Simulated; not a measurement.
**Where Br_O puts its levels in the gap of SrO (Fm-3m)**

Wanted: the transition levels of a substitutional impurity in SrO (Fm-3m), from a cell of 54 host atoms with 1 O taken out and 1 Br put in.

Program: an electronic-structure code. Level of theory: place-levels on r2SCAN runs: charge-transition levels and formation energies with image-charge correction and potential alignment at the atomic sites; PAW set soft_1. Results are calculated unless marked as measured.

## (1) The structure

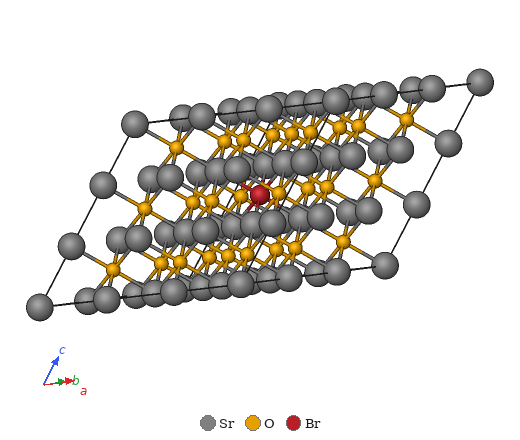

The cell as given, from a free direction (strontium grey, oxygen orange, bromine red). Bonds to atoms that aren't drawn are left out. Some periodic images of atoms are drawn too.

The cell holds 54 atoms: 27 Sr, 26 O and 1 Br. Cell: a = 10.947 Å, b = 10.947 Å, c = 10.947 Å, α = 60.0°, β = 60.0°, γ = 60.0°. It derives from SrO (space group Fm-3m). Nearest the centre at fractional (0.667, 0.667, 0.333): Br52 at 0.00 Å, Sr27 at 2.58 Å, Sr33 at 2.58 Å, Sr31 at 2.58 Å, Sr43 at 2.58 Å, Sr45 at 2.58 Å, Sr49 at 2.58 Å, O46 at 3.65 Å.

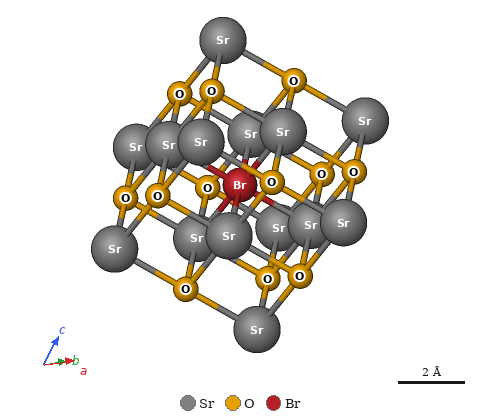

The atoms within 5 Å of the centre.

Structure file:

```xyz
54
Lattice="0.0000 7.7404 7.7404 7.7404 0.0000 7.7404 7.7404 7.7404 0.0000" Properties=species:S:1:pos:R:3 pbc="T T T"
Sr    2.5801    2.5801    2.5801
O     0.0000    0.0000    0.0000
Sr    5.1603    5.1603    2.5801
O     2.5801    2.5801    0.0000
Sr    7.7404    7.7404    2.5801
O     5.1603    5.1603    0.0000
Sr    5.1603    2.5801    5.1603
O     2.5801    0.0000    2.5801
Sr    7.7404    5.1603    5.1603
O     5.1603    2.5801    2.5801
Sr   10.3205    7.7404    5.1603
O     7.7404    5.1603    2.5801
Sr    7.7404    2.5801    7.7404
O     5.1603    0.0000    5.1603
Sr   10.3205    5.1603    7.7404
O     7.7404    2.5801    5.1603
Sr   12.9007    7.7404    7.7404
O    10.3205    5.1603    5.1603
Sr    2.5801    5.1603    5.1603
O     0.0000    2.5801    2.5801
Sr    5.1603    7.7404    5.1603
O     2.5801    5.1603    2.5801
Sr    7.7404   10.3205    5.1603
O     5.1603    7.7404    2.5801
Sr    5.1603    5.1603    7.7404
O     2.5801    2.5801    5.1603
Sr    7.7404    7.7404    7.7404
O     5.1603    5.1603    5.1603
Sr   10.3205   10.3205    7.7404
O     7.7404    7.7404    5.1603
Sr    7.7404    5.1603   10.3205
O     5.1603    2.5801    7.7404
Sr   10.3205    7.7404   10.3205
O     7.7404    5.1603    7.7404
Sr   12.9007   10.3205   10.3205
O    10.3205    7.7404    7.7404
Sr    2.5801    7.7404    7.7404
O     0.0000    5.1603    5.1603
Sr    5.1603   10.3205    7.7404
O     2.5801    7.7404    5.1603
Sr    7.7404   12.9007    7.7404
O     5.1603   10.3205    5.1603
Sr    5.1603    7.7404   10.3205
O     2.5801    5.1603    7.7404
Sr    7.7404   10.3205   10.3205
O     5.1603    7.7404    7.7404
Sr   10.3205   12.9007   10.3205
O     7.7404   10.3205    7.7404
Sr    7.7404    7.7404   12.9007
O     5.1603    5.1603   10.3205
Sr   10.3205   10.3205   12.9007
Br    7.7404    7.7404   10.3205
Sr   12.9007   12.9007   12.9007
O    10.3205   10.3205   10.3205
```

Known beforehand: the electronic dielectric constant, 3.86, and the static one, 21.43, computed on the host (DFPT, PBEsol, on the r2SCAN cell), and a cell off the functional's own equilibrium shifts the ionic part.

The cell's shortest repeat is 10.9 Å.

## (2) The runs of each charge state

Levels follow from differences of total energies between charge states, each relaxed by itself.

Each atom starts 0.05 Å or so off its site in a random direction: a symmetric start keeps its symmetry, and would miss off-centre moves and Jahn–Teller distortions. Forces are taken at one point at (¼, ¼, ¼). The cell holds 1 electron more than the neutral one, with a uniform background that keeps it neutral on the whole.

The sampling was tested on the host first: at the k-points planned (1x1x1 shifted 0.25 0.25 0.25) its energy lies 0.003 eV an atom from the dense-mesh value, under the bound of 0.02 eV set for this test; that bounds the host's error, not the defect's.

One of the inputs; charge, spin and start change from state to state.

qm1.relax/input.yaml reads:

```yaml
crystal:
  lattice:
    - [0.0, 2.58013597, 2.58013597]
    - [2.58013597, 0.0, 2.58013597]
    - [2.58013597, 2.58013597, 0.0]
  atoms:
    - { symbol: Sr, position: [0.5, 0.5, 0.5] }
    - { symbol: O, position: [0.0, 0.0, 0.0] }
  supercell: [3, 3, 3]
  defects: [{ substitution: { at: 51, symbol: Br } }]
total_charge: -1
basis:
  ecutwfc: 500
  xc_grid: 2
hamiltonian:
  xc: r2scan
  pseudopotentials: { kind: paw, paw: { folder: soft_1 } }
kpoints:
  mp_grid: { grid: [1, 1, 1], shift: [0.25, 0.25, 0.25] }
scf:
  occupations: { method: fixed }
  max_iter: 80
output:
  forces: true
  charged_corrections: { epsilon: 3.86, static_epsilon: 21.43 }
relax:
  f_tol: 0.02
  max_steps: 80
  random_displacement: { amplitude: 0.05, seed: 1014 }
checkpoint:
  write: "../qm1.relax.run"
  compress: false
  write_wavefunctions: true
  write_every: 100000
```

Run with:

```
> dft run input.yaml --threads 4 --pin off --max-ram 15073MiB --backend cpu --events-out ev --progress --plain --runs-dir out
```

The relaxed structure is kept and the sampling changed to a 2×2×2 shifted mesh.

The run of this state that the levels use, under r2SCAN:

qm1.point/input.yaml reads:

```yaml
crystal:
  checkpoint: "../qm1.relax.run"
  host: checkpoint
total_charge: -1
basis:
  ecutwfc: 500
  xc_grid: 2
hamiltonian:
  xc: r2scan
  pseudopotentials: { kind: paw, paw: { folder: soft_1 } }
kpoints:
  mp_grid: { grid: [2, 2, 2], shift: [0.5, 0.5, 0.5] }
scf:
  occupations: { method: fermi_dirac, width: 0.01 }
  max_iter: 80
output:
  forces: true
  eigenvalues: true
  charged_corrections:
    epsilon: 3.86
    static_epsilon: 21.43
    defect_position: [0.666667, 0.666667, 0.333333]
  eigenstates: { localisation: true }
  populations: true
  band_densities: [{ bands: [v1, v1] }, { bands: [c1, c1] }]
  write_density: true
  write_potential: true
  volumetric_format: npy
checkpoint:
  read: "../qm1.relax.run"
  write: "../qm1.point.run"
  compress: false
  write_wavefunctions: false
  write_every: 100000
```

Relaxations under r2SCAN at one point at (¼, ¼, ¼); times on 4 threads of Arm Neoverse V2, shared host:

| charge | moment (μB) | occupations | outcome | steps | largest displacement against the far atoms (Å) | time |
| --- | --- | --- | --- | --- | --- | --- |
| −1 | 0 | fixed | converged | 7 | 0.25 | 2.3 min |
| 0 | 1 | fixed | converged | 19 | 0.25 | 13 min |
| +1 | 0 | fixed | converged | 5 | 0.25 | 99 s |
| −1 | 2 | fixed | converged | 6 | 0.25 | 4.6 min |

Single points under r2SCAN at a 2×2×2 shifted mesh; times on 4 threads of Arm Neoverse V2, shared host:

| charge | moment (μB) | occupations | outcome | time |
| --- | --- | --- | --- | --- |
| −1 | 0 | fermi-dirac | converged | 2 min |
| 0 | 1 | fermi-dirac | converged | 4.7 min |
| +1 | 0 | fermi-dirac | converged | 81 s |
| −1 | 2 | fermi-dirac | converged | 5 min |

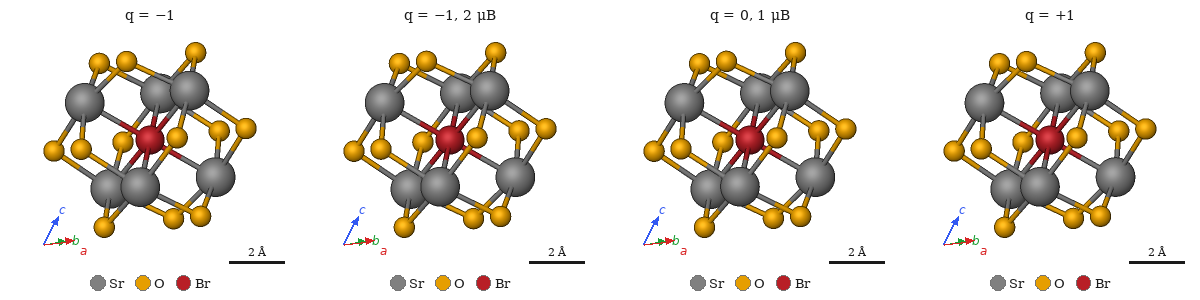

The structures near the centre after relaxation with r2SCAN, by charge.

Distances (Å) from Br52 to the nearest atoms after relaxation with r2SCAN:

| charge | moment (μB) | 1. | 2. | 3. | 4. | 5. | 6. |
| --- | --- | --- | --- | --- | --- | --- | --- |
| −1 | 0 | Sr 2.83 | Sr 2.83 | Sr 2.83 | Sr 2.83 | Sr 2.83 | Sr 2.83 |
| −1 | 2 | Sr 2.83 | Sr 2.83 | Sr 2.83 | Sr 2.83 | Sr 2.83 | Sr 2.83 |
| 0 | 1 | Sr 2.83 | Sr 2.83 | Sr 2.83 | Sr 2.83 | Sr 2.83 | Sr 2.83 |
| +1 | 0 | Sr 2.83 | Sr 2.83 | Sr 2.83 | Sr 2.83 | Sr 2.83 | Sr 2.83 |

## (3) place-levels, r2SCAN

A charged cell interacts with its images and the background, and its potential has another zero than the host's. place-levels removes the first by a point-charge model, screened by the static dielectric constant since the ions have relaxed around the charge, and the second by comparing potentials at atoms far from the defect.

The host is a run of the defect-free crystal in the same cutoffs, grids and k-points, so that basis and sampling errors cancel in part in the differences. Its band edges come from a run of the primitive cell that searches the zone for them. Chemical potentials are energies per atom of O (O2 molecule) and Br (solid Br2 (Cmce)), run with the same functional and cutoff.

levels.point.yaml reads:

```yaml
host:
  run: host.point.run
  levels_from: { run: edges.point.run }
states: [qm1.point.run, q0_M1.point.run, qp1.point.run, qm1_M2.point.run]
geometry_from:
  qm1.point.run: qm1.relax.run
  q0_M1.point.run: q0_M1.relax.run
  qp1.point.run: qp1.relax.run
  qm1_M2.point.run: qm1_M2.relax.run
chemical_potentials:
  O:
    energy: -565.989614
    dataset: <sha256 of the dataset>
  Br:
    energy: -2792.869391
    dataset: "<sha256 of the dataset>"
epsilon: 3.86
static_epsilon: 21.43
vertical:
  - { from: qm1.point.run, to: qm1.point_neutral.run }
  - { from: qp1.point.run, to: qp1.point_neutral.run }
  - { from: qm1_M2.point.run, to: qm1_M2.point_neutral.run }
```

Run with:

```
> dft place-levels levels.point.yaml -- --threads 4 --pin off --max-ram 15073MiB
```

Numbers of over 12 decimals in the logs are rounded to 6 here.

Output:

```text
[... repeated set-up lines and file paths are left out, and long positions are rounded to six places ...]
(+1/0) 3.838 eV above the valence edge (+3.866 eV without the band-filling correction), in the conduction band
(0/-1) 3.855 eV above the valence edge (+4.022 eV without the band-filling correction), in the conduction band
formation energy of charge +1: +1.240 eV with the Fermi level at the valence edge
formation energy of charge 0: +5.078 eV with the Fermi level at the valence edge
formation energy of charge -1: +8.933 eV with the Fermi level at the valence edge
vertical -1 to 0: no energy, since no alignment is typed
  the change from vertical[0].from (qm1.point.run) to vertical[0].to (qm1.point_neutral.run): by its potential at epsilon 3.86 it stands at 0.666 0.666 0.333, with an rms radius of about 6.7 Å (3.8 3.8 3.8 Å across the planes of the cell's vectors); [...]
vertical +1 to 0: no energy, since no alignment is typed
  the change from vertical[1].from (qp1.point.run) to vertical[1].to (qp1.point_neutral.run): by its potential at epsilon 3.86 it stands at 0.666 0.667 0.334, with an rms radius of about 6.8 Å (3.9 3.9 3.9 Å across the planes of the cell's vectors); [...]
vertical -1 to 0: no energy, since no alignment is typed
  the change from vertical[2].from (qm1_M2.point.run) to vertical[2].to (qm1_M2.point_neutral.run): by its potential at epsilon 3.86 it stands at 0.667 0.667 0.333, with an rms radius of about 6.1 Å (3.5 3.5 3.5 Å across the planes of the cell's vectors); [...]
  edges by r2scan of host.levels_from (edges.point.run), its mesh sampled to repeats of 32.84 Å (the valence edge +0.086 eV and the conduction edge -0.223 eV from those of the host's own run), gap 3.799 eV; the host is sampled to repeats of 21.89 Å
  the defect's cells are sampled to repeats of 21.89 Å, like sampling
  charge +1: -113664.1028 eV with its correction of +0.330 eV, at epsilon 21.43, aligned at sites: +0.2306 eV, mean over 21 atomic sites at or beyond 5.47 Å from the defect at [0.6667, 0.6667, 0.3333], with +0.000000 for the charge's moments and without [...]
  charge 0: +0.000 eV for its dipole among its images, +0.000 omitted
  states[1] (q0_M1.point.run): levels filled in part (TS 0.002 eV): its energy is of no whole electron's
  charge -1: -113641.1833 eV with its correction of -0.172 eV, at epsilon 21.43, aligned at sites: +0.2719 eV, mean over 21 atomic sites at or beyond 5.47 Å from the defect at [0.6667, 0.6667, 0.3333], with +0.000000 for the charge's moments and without [...]
  states[0] (qm1.point.run): levels filled in part (TS 0.002 eV): its energy is of no whole electron's
  charge -1: states[3] (qm1_M2.point.run) stands 0.345 eV higher, with a moment of 2.00 μB against 0.00
  states[3] (qm1_M2.point.run): levels filled in part (TS 0.008 eV): its energy is of no whole electron's
  of states[2] (qp1.point.run): how wide its charge is, is not read beside other atoms or cores, and a band state would take no correction. [...]
  of states[1] (q0_M1.point.run): a band-filling correction moves a carrier to the host's band edge, which changes its energy by -0.028 eV; [...]
  of states[0] (qm1.point.run): it parts from the run at its places by a charge that spreads by about 3.8 Å along one vector (1.5 Å or more is wide), by its potential at epsilon 3.86, taken for that of held ions (one typed too small widens it), where the cell [...]
  of states[3] (qm1_M2.point.run): how wide its charge is, is not read beside other atoms or cores, and a band state would take no correction. [...]
  vertical[0].from (qm1.point.run): levels filled in part (TS 0.002 eV): its energy is of no whole electron's
  of vertical[0].from (qm1.point.run): it parts from the run at its places by a charge that spreads by about 3.8 Å along one vector (1.5 Å or more is wide), by its potential at epsilon 3.86, taken for that of held ions (one typed too small widens it), where [...]
  of vertical[0].to (qm1.point_neutral.run): its moments are held at its close (magnetization.spin_locking), by a field of 0.079 eV a Bohr magneton, and its energy and levels are of the state that this holds: a run that lets them go can end lower; [...]
  of vertical[1].from (qp1.point.run): it parts from the run at its places by a charge that spreads by about 3.9 Å along one vector (1.5 Å or more is wide), by its potential at epsilon 3.86, taken for that of held ions (one typed too small widens it), where [...]
  vertical[1].to (qp1.point_neutral.run): levels filled in part (TS 0.003 eV): its energy is of no whole electron's
  of vertical[1].to (qp1.point_neutral.run): its moments are held at its close (magnetization.spin_locking), by a field of 0.083 eV a Bohr magneton, and its energy and levels are of the state that this holds: a run that lets them go can end lower; [...]
  vertical[2].from (qm1_M2.point.run): levels filled in part (TS 0.008 eV): its energy is of no whole electron's
  of vertical[2].from (qm1_M2.point.run): its moments are held at its close (magnetization.spin_locking), by a field of 0.285 eV a Bohr magneton, and its energy and levels are of the state that this holds: a run that lets them go can end lower; [...]
  vertical[2].to (qm1_M2.point_neutral.run): levels filled in part (TS 0.003 eV): its energy is of no whole electron's
  of vertical[2].to (qm1_M2.point_neutral.run): its moments are held at its close (magnetization.spin_locking), by a field of 0.079 eV a Bohr magneton, and its energy and levels are of the state that this holds: a run that lets them go can end lower; [...]
```

It took 0.48 s on 4 threads of Arm Neoverse V2, shared host.

(Part 1 of 2 ends here.)

[Logs are printed without paths, hosts, clocks, repeated set-up lines and the standing remarks that a program may print on its own settings, such as how far it seeks lower states.]

[Hosts, paths, dates, database ids (printed as entryN), source tags and the programs' standing remarks are cut or masked in the printed files.]

[Where a table of states has a column of steps, it counts the stored structures, which are thinned; the runs took as many ionic steps or more.]

[A defect's name tells the site on which it was built; relaxed atoms can leave that site.]

[For some hosts the program warned that the k-mesh of the response run may be too coarse for force constants and the static dielectric constant; such warnings are not shown here.]
